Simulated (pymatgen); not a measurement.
# PbBiBrO₂: X-ray and neutron lines compared

PbBiBrO₂ in the tetragonal space group I4mm, with a = 4.010 Å and c = 13.193 Å (computed by DFT). The two patterns below are simulations from the same structure, for Cr Kα radiation (2.2910 Å) and neutrons of 2.0775 Å (without magnetic scattering). The axis Q = 4π sin θ/λ doesn’t depend on the wavelength, so lines of the same planes stand at the same place.

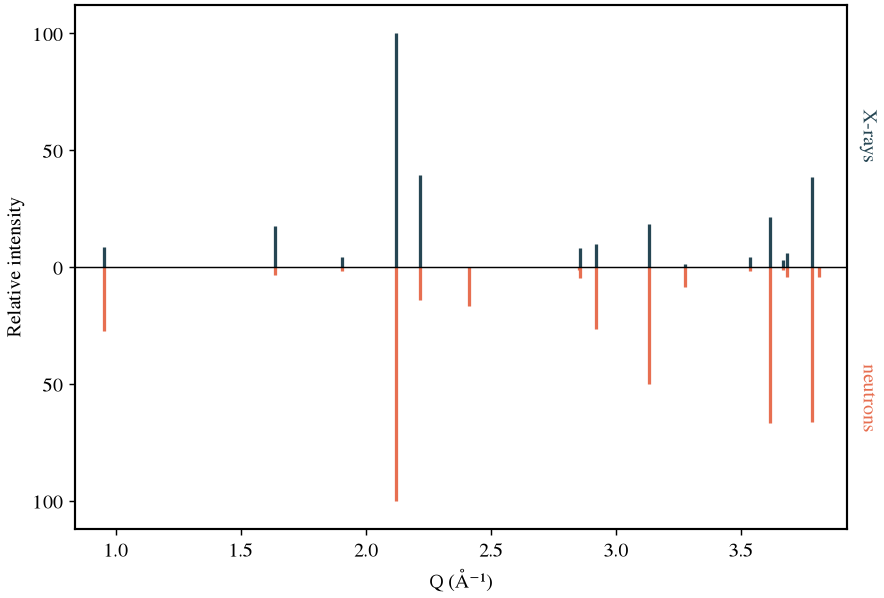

(103), at d = 2.963 Å, is the strongest line with both in the range shown. (116) goes from 21 % with X-rays to 67 % with neutrons. (110) goes from 40 % with X-rays to 14 % with neutrons. X-rays scatter from electrons, so Bi with 83 of them outweighs O with 8, and the atoms' scattering falls off towards high Q. Neutrons scatter from nuclei, without such a fall-off, and with scattering lengths that have nothing to do with the number of electrons: 8.5 fm for Bi, 9.4 fm for Pb, 6.8 fm for Br and 5.8 fm for O. The X-ray pattern was computed with the atoms at rest, the neutron pattern with B factors of 0.9 to 2.1 Å². Both patterns are scaled to their strongest line in the range shown; lines under about 1 % are missing. The structure is taken as given: this run doesn't tell whether it is the form that the compound takes at room conditions.

What the underlying runs cost (pymatgen, BiPbBrO2), all on 1 thread of Arm Neoverse V2, shared host:

| run | wall time |
| --- | --- |
| X-ray powder pattern | 1.3 s |
| neutron powder pattern | 1.3 s |
